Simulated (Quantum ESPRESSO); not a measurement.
# The states of the two spins in SmSn3

Where do the states of the two spins of SmSn3 lie?

Method: PBE with U = 4.8 eV on Sm f (atomic projectors); plane waves with SSSP 1.3 efficiency PBE potentials, no spin-orbit coupling, in Quantum ESPRESSO 7.5.

### Step 1. Starting point

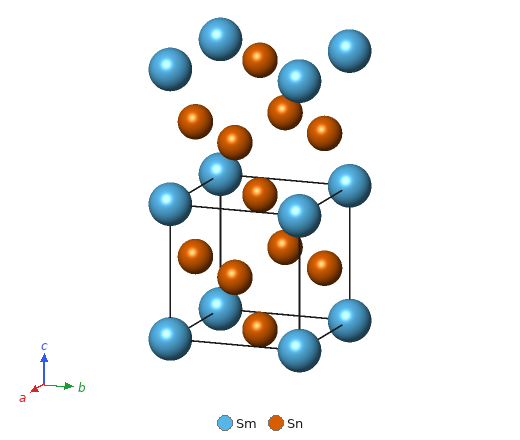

The cell as given, slightly off an axis (samarium blue, tin orange). 1×1×2 cells are drawn. Some periodic images of atoms are drawn too.

The cell comes from the Crystallography Open Database.

### Step 2. Ground-state run

This state came out lowest in a comparison of starts that is told elsewhere.

File pw.in:

```
&CONTROL
  calculation = 'scf'
  prefix = 'pwscf'
  outdir = './tmp'
  pseudo_dir = './pseudo'
  disk_io = 'low'
/
&SYSTEM
  ibrav = 0
  celldm(1) = 8
  nat = 4
  ntyp = 2
  ecutwfc = 60
  ecutrho = 480
  nbnd = 45
  occupations = 'smearing'
  smearing = 'fd'
  degauss = 0.00367493
  nspin = 2
  starting_magnetization(1) = 0.3125
  starting_magnetization(2) = 0
/
&ELECTRONS
  conv_thr = 8d-09
  electron_maxstep = 150
  mixing_beta = 0.3
/
ATOMIC_SPECIES
Sm    150.3600 Sm.paw.z_16.atompaw.wentzcovitch.v1.2.upf
Sn    118.7100 Sn_pbe_v1.uspp.F.UPF
CELL_PARAMETERS alat
   1.1047811356093    0.0000000000000    0.0000000000000
   0.0000000000000    1.1047811356093    0.0000000000000
   0.0000000000000    0.0000000000000    1.1047811356093
ATOMIC_POSITIONS crystal
Sm      0.0000000000    0.0000000000    0.0000000000
Sn      0.0000000000    0.5000000000    0.5000000000
Sn      0.5000000000    0.0000000000    0.5000000000
Sn      0.5000000000    0.5000000000    0.0000000000
K_POINTS automatic
6 6 6 0 0 0
HUBBARD {atomic}
U Sm-4f 4.8000
```

Command:

```
> OMP_NUM_THREADS=1 mpirun -n 4 pw.x -nk 4 -in pw.in > pw.out
```

The log of the run:

```text
Program PWSCF v.7.5 starts

     file Sm.paw.z_16.atompaw.wentzcovitch.v1.2.upf: wavefunction(s)  6S 0P 5D 0D 4F 0F renormalized
     Message from routine setup:
     using ibrav=0 with symmetry is DISCOURAGED, use correct ibrav instead

     K-points division:     npool     =       4
     Subspace diagonalization in iterative solution of the eigenvalue problem:

     bravais-lattice index     =            0
     lattice parameter (alat)  =       8.0000  a.u.
     unit-cell volume          =     690.3967 (a.u.)^3
     number of atoms/cell      =            4
     number of atomic types    =            2
     number of electrons       =        58.00
     number of Kohn-Sham states=           45
     kinetic-energy cutoff     =      60.0000  Ry
     charge density cutoff     =     480.0000  Ry
     scf convergence threshold =      8.0E-09
     mixing beta               =       0.3000
     number of iterations used =            8  plain     mixing
     Exchange-correlation= SLA  PW   PBE  PBE
                           (   1   4   3   4   0   0   0)
     Hubbard projectors: atomic
     Hubbard parameters of DFT+U (Dudarev formulation) in eV:
     U(Sm-4f) =  4.8000

     Internal variables: lda_plus_u =T, lda_plus_u_kind = 0

     Internal variables: orbital_resolved =F, hub_pot_fix =F, apply_U = F

     celldm(1)=   8.000000  celldm(2)=   0.000000  celldm(3)=   0.000000
     celldm(4)=   0.000000  celldm(5)=   0.000000  celldm(6)=   0.000000

     crystal axes: (cart. coord. in units of alat)
               a(1) = (   1.104781   0.000000   0.000000 )
               a(2) = (   0.000000   1.104781   0.000000 )
               a(3) = (   0.000000   0.000000   1.104781 )

     reciprocal axes: (cart. coord. in units 2 pi/alat)
               b(1) = (  0.905157  0.000000  0.000000 )
               b(2) = (  0.000000  0.905157  0.000000 )
               b(3) = (  0.000000  0.000000  0.905157 )

     PseudoPot. # 1 for Sm read from file:
     Sm.paw.z_16.atompaw.wentzcovitch.v1.2.upf
     Pseudo is Projector augmented-wave + core cor, Zval = 16.0

     PseudoPot. # 2 for Sn read from file:
     Sn_pbe_v1.uspp.F.UPF
     Pseudo is Ultrasoft + core correction, Zval = 14.0

     atomic species   valence    mass     pseudopotential
     Sm               16.00   150.36000     Sm( 1.00)
     Sn               14.00   118.71000     Sn( 1.00)

     Starting magnetic structure
     atomic species   magnetization
     Sm              0.312
     Sn              0.000

     48 Sym. Ops., with inversion, found

   Cartesian axes

     site n.     atom                  positions (alat units)
         1        Sm     tau(   1) = (   0.0000000   0.0000000   0.0000000  )
         2        Sn     tau(   2) = (   0.0000000   0.5523906   0.5523906  )
         3        Sn     tau(   3) = (   0.5523906   0.0000000   0.5523906  )
         4        Sn     tau(   4) = (   0.5523906   0.5523906   0.0000000  )

     number of k points=    20  Fermi-Dirac smearing, width (Ry)=  0.0037
                       cart. coord. in units 2pi/alat
        k(    1) = (   0.0000000   0.0000000   0.0000000), wk =   0.0046296
        k(    2) = (   0.0000000   0.0000000   0.1508594), wk =   0.0277778
        k(    3) = (   0.0000000   0.0000000   0.3017189), wk =   0.0277778
        k(    4) = (   0.0000000   0.0000000  -0.4525783), wk =   0.0138889
        k(    5) = (   0.0000000   0.1508594   0.1508594), wk =   0.0555556
        [... 15 further k-points ...]

     Dense  grid:   122465 G-vectors     FFT dimensions: (  64,  64,  64)

     Smooth grid:    43387 G-vectors     FFT dimensions: (  45,  45,  45)

     Generating pointlists ...
     new r_m :   0.3222 (alat units)  2.5780 (a.u.) for type    1
     new r_m :   0.3222 (alat units)  2.5780 (a.u.) for type    2

     Initial potential from superposition of free atoms

     starting charge      54.9943, renormalised to      58.0000

     STARTING HUBBARD OCCUPATIONS:

     =================== HUBBARD OCCUPATIONS ===================
     ------------------------ ATOM    1 ------------------------
     Tr[ns(  1)] (up, down, total) =   5.00000  0.00000  5.00000
     Atomic magnetic moment for atom   1 =   5.00000
     [... lines left out ...]
     Number of occupied Hubbard levels =    5.0000

     Atomic wfc used for Hubbard projectors are NOT orthogonalized

     Starting wfcs are   59 randomized atomic wfcs
     Checking if some PAW data can be deallocated...

     Self-consistent Calculation

     iteration #  1     ecut=    60.00 Ry     beta= 0.30
     Davidson diagonalization with overlap
     ethr =  1.00E-02,  avg # of iterations =  5.2

     =================== HUBBARD OCCUPATIONS ===================
     ------------------------ ATOM    1 ------------------------
     Tr[ns(  1)] (up, down, total) =   2.85126  0.03807  2.88933
     Atomic magnetic moment for atom   1 =   2.81319
     [... lines left out ...]
     Number of occupied Hubbard levels =    2.8893

     total energy              =   -1091.05197501 Ry
     estimated scf accuracy    <       7.39991565 Ry

     total magnetization       =     3.12 Bohr mag/cell
     absolute magnetization    =     3.42 Bohr mag/cell

     iteration #  2     ecut=    60.00 Ry     beta= 0.30
     Davidson diagonalization with overlap
     ethr =  1.00E-02,  avg # of iterations =  2.4

     total energy              =   -1089.55039235 Ry
     estimated scf accuracy    <      59.86690605 Ry

     total magnetization       =     0.12 Bohr mag/cell
     absolute magnetization    =     0.24 Bohr mag/cell

     [... further iterations left out ...]

     iteration # 22     ecut=    60.00 Ry     beta= 0.30
     Davidson diagonalization with overlap
     ethr =  1.40E-10,  avg # of iterations =  2.3

     total energy              =   -1094.12438116 Ry
     estimated scf accuracy    <       0.00000002 Ry

     total magnetization       =     5.92 Bohr mag/cell
     absolute magnetization    =     6.01 Bohr mag/cell

     iteration # 23     ecut=    60.00 Ry     beta= 0.30
     Davidson diagonalization with overlap
     ethr =  2.73E-11,  avg # of iterations =  2.9

     Magnetic moment per site  (integrated on atomic sphere of radius R)
     atom   1 (R=0.322)  charge= 14.2813  magn=  5.7964
     atom   2 (R=0.322)  charge= 12.7193  magn= -0.0032
     atom   3 (R=0.322)  charge= 12.7193  magn= -0.0032
     atom   4 (R=0.322)  charge= 12.7193  magn= -0.0032

     End of self-consistent calculation

     =================== HUBBARD OCCUPATIONS ===================
     ------------------------ ATOM    1 ------------------------
     Tr[ns(  1)] (up, down, total) =   5.82853  0.01854  5.84707
     Atomic magnetic moment for atom   1 =   5.80998
     [... lines left out ...]
     Number of occupied Hubbard levels =    5.8471

     [... lines left out ...]
     the Fermi energy is    12.8385 ev

!    total energy              =   -1094.12438117 Ry
     estimated scf accuracy    <          1.4E-10 Ry
     smearing contrib. (-TS)   =      -0.00103875 Ry
     internal energy E=F+TS    =   -1094.12334242 Ry

     The total energy is F=E-TS. E is the sum of the following terms:
     one-electron contribution =    -190.80653390 Ry
     hartree contribution      =     144.39845829 Ry
     xc contribution           =    -161.92766033 Ry
     ewald contribution        =    -437.03603452 Ry
     Hubbard energy            =       0.03366054 Ry
     one-center paw contrib.   =    -448.78523249 Ry

     total magnetization       =     5.92 Bohr mag/cell
     absolute magnetization    =     6.01 Bohr mag/cell

     convergence has been achieved in  23 iterations

=------------------------------------------------------------------------------=
   JOB DONE.
=------------------------------------------------------------------------------=
```

It took 98 s on 4 MPI ranks of Intel Xeon 6975P-C (Granite Rapids), shared host; peak memory 1.8 GiB.

Spin moment in the atom's sphere by atom:

```tsv
atom	spin moment in the atom's sphere (μB)
Sm1	5.80
Sn2	0.00
Sn3	0.00
Sn4	0.00
```

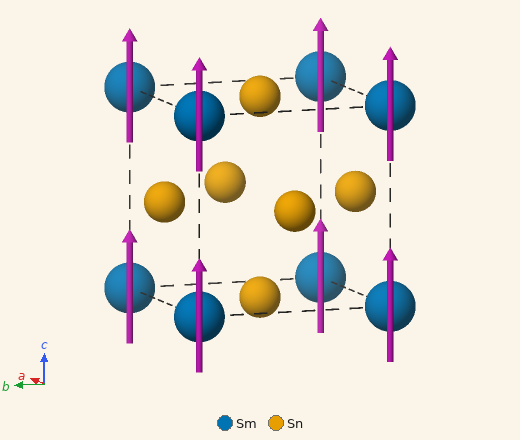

Spin moment in the atom's sphere as arrows, the longest 5.80 μB. Up and down stand for the sign. Arrows give size and sign along the axis of quantisation, drawn up and down the page. Some periodic images of atoms are drawn too.

Read from the output:

| Quantity | Value |
| --- | --- |
| smearing term TS | 0.01413 eV |
| magnetization | 5.923 μB |
| absolute magnetization | 6.012 μB |
| final state | ferromagnetic |

### Step 3. Projected density of states

File projwfc.in:

```
&PROJWFC
  prefix = 'pwscf'
  outdir = './tmp'
  filpdos = 'pdos'
  ngauss = 0
  degauss = 0.01
  DeltaE = 0.05
  Emin = 3.84
  Emax = 17.84
/
```

Command:

```
> OMP_NUM_THREADS=1 mpirun -n 4 projwfc.x -nk 4 -in projwfc.in > projwfc.out
```

The log of the run:

```text
[banner, memory and clock lines left out]
Program PROJWFC v.7.5 starts

     [... lines left out ...]
     file Sm.paw.z_16.atompaw.wentzcovitch.v1.2.upf: wavefunction(s)  6S 0P 5D 0D 4F 0F renormalized

     IMPORTANT: XC functional enforced from input :
     Exchange-correlation= PBE
                           (   1   4   3   4   0   0   0)
     Any further DFT definition will be discarded
     Please, verify this is what you really want

     G-vector sticks info

     Gaussian broadening (read from input): ngauss,degauss=   0    0.010000

     Calling projwave ....

  Problem Sizes
  natomwfc =           59
  nbnd     =           45
  nkstot   =           40
  npwx     =         5449
  nkb      =           86

     Atomic states used for projection
     (read from pseudopotential files):

     state #   1: atom   1 (Sm ), wfc  1 (l=0 m= 1)
     state #   2: atom   1 (Sm ), wfc  2 (l=0 m= 1)
     state #   3: atom   1 (Sm ), wfc  3 (l=1 m= 1)
     state #   4: atom   1 (Sm ), wfc  3 (l=1 m= 2)
     state #   5: atom   1 (Sm ), wfc  3 (l=1 m= 3)
     state #   6: atom   1 (Sm ), wfc  4 (l=1 m= 1)
     state #   7: atom   1 (Sm ), wfc  4 (l=1 m= 2)
     state #   8: atom   1 (Sm ), wfc  4 (l=1 m= 3)
     state #   9: atom   1 (Sm ), wfc  5 (l=2 m= 1)
     state #  10: atom   1 (Sm ), wfc  5 (l=2 m= 2)
     state #  11: atom   1 (Sm ), wfc  5 (l=2 m= 3)
     state #  12: atom   1 (Sm ), wfc  5 (l=2 m= 4)
     state #  13: atom   1 (Sm ), wfc  5 (l=2 m= 5)
     state #  14: atom   1 (Sm ), wfc  6 (l=2 m= 1)
     state #  15: atom   1 (Sm ), wfc  6 (l=2 m= 2)
     state #  16: atom   1 (Sm ), wfc  6 (l=2 m= 3)
     state #  17: atom   1 (Sm ), wfc  6 (l=2 m= 4)
     state #  18: atom   1 (Sm ), wfc  6 (l=2 m= 5)
     state #  19: atom   1 (Sm ), wfc  7 (l=3 m= 1)
     state #  20: atom   1 (Sm ), wfc  7 (l=3 m= 2)
     state #  21: atom   1 (Sm ), wfc  7 (l=3 m= 3)
     state #  22: atom   1 (Sm ), wfc  7 (l=3 m= 4)
     state #  23: atom   1 (Sm ), wfc  7 (l=3 m= 5)
     state #  24: atom   1 (Sm ), wfc  7 (l=3 m= 6)
     state #  25: atom   1 (Sm ), wfc  7 (l=3 m= 7)
     state #  26: atom   1 (Sm ), wfc  8 (l=3 m= 1)
     state #  27: atom   1 (Sm ), wfc  8 (l=3 m= 2)
     state #  28: atom   1 (Sm ), wfc  8 (l=3 m= 3)
     state #  29: atom   1 (Sm ), wfc  8 (l=3 m= 4)
     state #  30: atom   1 (Sm ), wfc  8 (l=3 m= 5)
     state #  31: atom   1 (Sm ), wfc  8 (l=3 m= 6)
     state #  32: atom   1 (Sm ), wfc  8 (l=3 m= 7)
     state #  33: atom   2 (Sn ), wfc  1 (l=2 m= 1)
     state #  34: atom   2 (Sn ), wfc  1 (l=2 m= 2)
     state #  35: atom   2 (Sn ), wfc  1 (l=2 m= 3)
     state #  36: atom   2 (Sn ), wfc  1 (l=2 m= 4)
     state #  37: atom   2 (Sn ), wfc  1 (l=2 m= 5)
     state #  38: atom   2 (Sn ), wfc  2 (l=0 m= 1)
     state #  39: atom   2 (Sn ), wfc  3 (l=1 m= 1)
     state #  40: atom   2 (Sn ), wfc  3 (l=1 m= 2)
     state #  41: atom   2 (Sn ), wfc  3 (l=1 m= 3)
     state #  42: atom   3 (Sn ), wfc  1 (l=2 m= 1)
     state #  43: atom   3 (Sn ), wfc  1 (l=2 m= 2)
     state #  44: atom   3 (Sn ), wfc  1 (l=2 m= 3)
     state #  45: atom   3 (Sn ), wfc  1 (l=2 m= 4)
     state #  46: atom   3 (Sn ), wfc  1 (l=2 m= 5)
     state #  47: atom   3 (Sn ), wfc  2 (l=0 m= 1)
     state #  48: atom   3 (Sn ), wfc  3 (l=1 m= 1)
     state #  49: atom   3 (Sn ), wfc  3 (l=1 m= 2)
     state #  50: atom   3 (Sn ), wfc  3 (l=1 m= 3)
     state #  51: atom   4 (Sn ), wfc  1 (l=2 m= 1)
     state #  52: atom   4 (Sn ), wfc  1 (l=2 m= 2)
     state #  53: atom   4 (Sn ), wfc  1 (l=2 m= 3)
     state #  54: atom   4 (Sn ), wfc  1 (l=2 m= 4)
     state #  55: atom   4 (Sn ), wfc  1 (l=2 m= 5)
     state #  56: atom   4 (Sn ), wfc  2 (l=0 m= 1)
     state #  57: atom   4 (Sn ), wfc  3 (l=1 m= 1)
     state #  58: atom   4 (Sn ), wfc  3 (l=1 m= 2)
     state #  59: atom   4 (Sn ), wfc  3 (l=1 m= 3)

 [... projections of the bands left out ...]

Lowdin Charges:

     Atom #   1: total charge =  16.3951, s =  2.4074, p =  5.9629, d =  2.0199, f =  6.0049
                 spin up      =  11.1793, s =  1.2101,
                 spin up      =  11.1793, p =  2.9906, pz=  0.9969, px=  0.9969, py=  0.9969,
                 spin up      =  11.1793, d =  1.0754, dz2=  0.2023, dxz=  0.2236, dyz=  0.2236, dx2-y2=  0.2023, dxy=  0.2236,
                 spin up      =  11.1793, f =  5.9032, fz3=  0.9872, fxz2=  0.9800, fyz2=  0.9800, fzx2-zy2=  0.9757, fxyz=  0.0145, fx3-3xy2=  0.9829, f3yx2-y3=  0.9829,
                 spin down    =   5.2158, s =  1.1973,
                 spin down    =   5.2158, p =  2.9723, pz=  0.9908, px=  0.9908, py=  0.9908,
                 spin down    =   5.2158, d =  0.9445, dz2=  0.1731, dxz=  0.1994, dyz=  0.1994, dx2-y2=  0.1731, dxy=  0.1994,
                 spin down    =   5.2158, f =  0.1017, fz3=  0.0172, fxz2=  0.0140, fyz2=  0.0140, fzx2-zy2=  0.0121, fxyz=  0.0137, fx3-3xy2=  0.0153, f3yx2-y3=  0.0153,
                 polarization =   5.9635, s =  0.0128, p =  0.0183, d =  0.1310, f =  5.8015
     Atom #   2: total charge =  13.8214, s =  1.5124, p =  2.3694, d =  9.9396, f =  0.0000
                 spin up      =   6.9009, s =  0.7521,
                 spin up      =   6.9009, p =  1.1789, pz=  0.4156, px=  0.3478, py=  0.4156,
                 spin up      =   6.9009, d =  4.9699, dz2=  0.9946, dxz=  0.9960, dyz=  0.9882, dx2-y2=  0.9951, dxy=  0.9960,
                 spin up      =   6.9009, f =  0.0000, fz3=  0.0000, fxz2=  0.0000, fyz2=  0.0000, fzx2-zy2=  0.0000, fxyz=  0.0000, fx3-3xy2=  0.0000, f3yx2-y3=  0.0000,
                 spin down    =   6.9205, s =  0.7603,
                 spin down    =   6.9205, p =  1.1905, pz=  0.4190, px=  0.3525, py=  0.4190,
                 spin down    =   6.9205, d =  4.9697, dz2=  0.9945, dxz=  0.9960, dyz=  0.9881, dx2-y2=  0.9951, dxy=  0.9960,
                 spin down    =   6.9205, f =  0.0000, fz3=  0.0000, fxz2=  0.0000, fyz2=  0.0000, fzx2-zy2=  0.0000, fxyz=  0.0000, fx3-3xy2=  0.0000, f3yx2-y3=  0.0000,
                 polarization =  -0.0197, s = -0.0083, p = -0.0117, d =  0.0002, f =  0.0000
     Atom #   3: total charge =  13.8214, s =  1.5124, p =  2.3694, d =  9.9396, f =  0.0000
                 spin up      =   6.9009, s =  0.7521,
                 spin up      =   6.9009, p =  1.1789, pz=  0.4156, px=  0.4156, py=  0.3478,
                 spin up      =   6.9009, d =  4.9699, dz2=  0.9946, dxz=  0.9882, dyz=  0.9960, dx2-y2=  0.9951, dxy=  0.9960,
                 spin up      =   6.9009, f =  0.0000, fz3=  0.0000, fxz2=  0.0000, fyz2=  0.0000, fzx2-zy2=  0.0000, fxyz=  0.0000, fx3-3xy2=  0.0000, f3yx2-y3=  0.0000,
                 spin down    =   6.9205, s =  0.7603,
                 spin down    =   6.9205, p =  1.1905, pz=  0.4190, px=  0.4190, py=  0.3525,
                 spin down    =   6.9205, d =  4.9697, dz2=  0.9945, dxz=  0.9881, dyz=  0.9960, dx2-y2=  0.9951, dxy=  0.9960,
                 spin down    =   6.9205, f =  0.0000, fz3=  0.0000, fxz2=  0.0000, fyz2=  0.0000, fzx2-zy2=  0.0000, fxyz=  0.0000, fx3-3xy2=  0.0000, f3yx2-y3=  0.0000,
                 polarization =  -0.0197, s = -0.0083, p = -0.0117, d =  0.0002, f =  0.0000
     Atom #   4: total charge =  13.8214, s =  1.5124, p =  2.3694, d =  9.9396, f =  0.0000
                 spin up      =   6.9009, s =  0.7521,
                 spin up      =   6.9009, p =  1.1789, pz=  0.3478, px=  0.4156, py=  0.4156,
                 spin up      =   6.9009, d =  4.9699, dz2=  0.9954, dxz=  0.9960, dyz=  0.9960, dx2-y2=  0.9943, dxy=  0.9882,
                 spin up      =   6.9009, f =  0.0000, fz3=  0.0000, fxz2=  0.0000, fyz2=  0.0000, fzx2-zy2=  0.0000, fxyz=  0.0000, fx3-3xy2=  0.0000, f3yx2-y3=  0.0000,
                 spin down    =   6.9205, s =  0.7603,
                 spin down    =   6.9205, p =  1.1905, pz=  0.3525, px=  0.4190, py=  0.4190,
                 spin down    =   6.9205, d =  4.9697, dz2=  0.9954, dxz=  0.9960, dyz=  0.9960, dx2-y2=  0.9942, dxy=  0.9881,
                 spin down    =   6.9205, f =  0.0000, fz3=  0.0000, fxz2=  0.0000, fyz2=  0.0000, fzx2-zy2=  0.0000, fxyz=  0.0000, fx3-3xy2=  0.0000, f3yx2-y3=  0.0000,
                 polarization =  -0.0197, s = -0.0083, p = -0.0117, d =  0.0002, f =  0.0000
     Spilling Parameter:   0.0024
```

Elapsed: 3.9 s, on 4 MPI ranks; peak memory 0.44 GiB.

The density of states has structure finer than the step of the table below, so its rows give means over 1 eV, whole bins alone (the curve runs from -9.00 to 5.05 eV). Peaks (eV: height): up -7.2: 1.46, -1.3: 7.75, -0.9: 9.84, 3.9: 4.39; down 3.0: 1.97, 3.4: 2.26, 3.8: 3.24, 4.8: 2.93; Sm1 f up -1.3: 6.57, -0.9: 8.98, 4.0: 2.81; Sm1 f down 2.0: 0.0275, 2.6: 0.0242, 4.4: 0.0517, 4.8: 0.0522; Sn2 p up -3.6: 0.338, -2.8: 0.433, -2.0: 0.413, 4.7: 0.545.

Gaussian broadening of 0.136 eV on the SCF mesh. The density of states by energy, zero at the Fermi level; means over each step; values in states/eV/cell:

```tsv
energy (eV)	up	down	Sm1 f up	Sm1 f down	Sn2 p up	Sn2 p down
-8	0.468	0.446	5.5e-4	1.2e-4	0.0354	0.0340
-7	1.09	1.10	0.00472	0.00107	0.0667	0.0652
-6	0.484	0.485	0.00546	9.9e-4	0.0279	0.0281
-5	0.190	0.234	0.00440	8.2e-4	0.00835	0.0113
-4	0.546	0.364	0.00773	9.2e-4	0.135	0.0917
-3	1.02	0.966	0.0323	0.00193	0.261	0.254
-2	1.66	1.37	0.393	0.00358	0.290	0.327
-1	6.18	1.02	5.18	0.00508	0.198	0.226
0	0.981	0.771	0.210	0.00788	0.157	0.171
1	1.09	0.989	0.0644	0.0131	0.211	0.215
2	1.25	0.997	0.0260	0.0150	0.196	0.205
3	2.05	1.48	0.0441	0.0157	0.208	0.204
4	2.73	1.96	0.934	0.0310	0.221	0.215
```

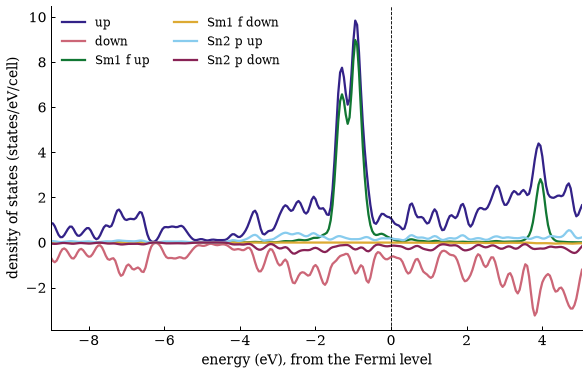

Density of states, plotted against energy. Down spins are drawn negative.

### Step 4. Summary of results

- state: ferromagnetic
- largest moment in a sphere: 5.80 μB

**Reading.** Distinct peaks of the density of states (up) stand at -7.20, -1.30, -0.95 and 3.90 eV; the one at -0.949 eV is strongest. These are Kohn–Sham states without spin–orbit coupling, on the mesh of the self-consistent run. Open 4f shells have many stationary orbital fillings, so the state need not be the lowest, and spin-only moments miss the orbital part.

[Logs and program files are shortened in this print: banners, set-up blocks, solver, clock and traceback lines can be left out without a mark of their own.]

[Logs are printed without paths, hosts, clocks, repeated set-up lines and the standing remarks that a program may print on its own settings, such as how far it seeks lower states.]

[Hosts, paths, dates, database ids (printed as entryN), source tags and the programs' standing remarks are cut or masked in the printed files.]

[Where a cell is said to come from a database of computed structures, the database is the Materials Project.]
